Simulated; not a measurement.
# A hop: V_S in MgSc₂S₄

An S vacancy in MgSc₂S₄ (Fd3̄m), in a supercell of 56 atoms with charge +2. A path for an S atom between two relaxed sites was found by the nudged elastic band method with three images, the highest of which climbs to the saddle (PBEsol). Points are images; the line only guides the eye.

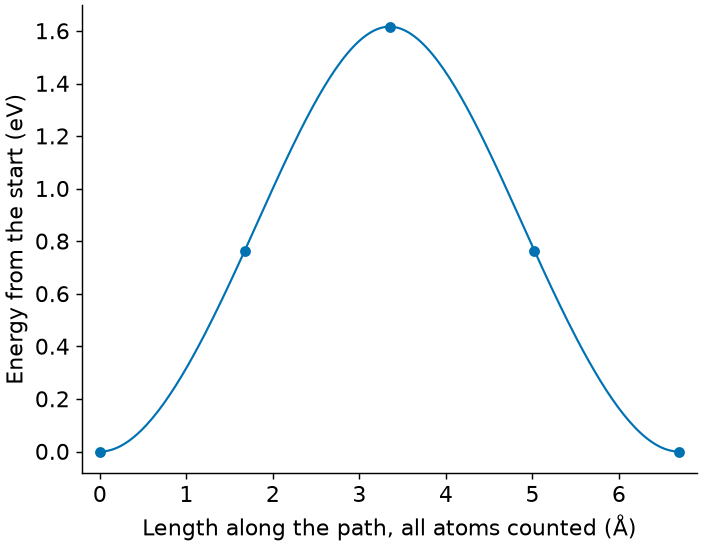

The barrier is 1.62 eV, the same both ways to within 0.01 eV. At the highest image the moving S atom is 2.37 Å from its nearest neighbour, a Sc atom, against 2.46 Å from a Mg atom at the start. With an assumed attempt frequency of 10¹³ per second, that means practically no hops at 400 K. Charged cells stand in a uniform background. Whether MgSc₂S₄ takes this structure at room conditions isn't tested here.

Unless a measurement is named, the values are calculated.

Measured cost: 11 s on 1 × NVIDIA GB200 (shared by up to 2 runs) with 32 threads of Arm Neoverse V2, shared host (nudged elastic band, PBEsol, Mg8Sc16S31, 55 atoms, charge +2, k-mesh 1×1×1, cutoff 420 eV).
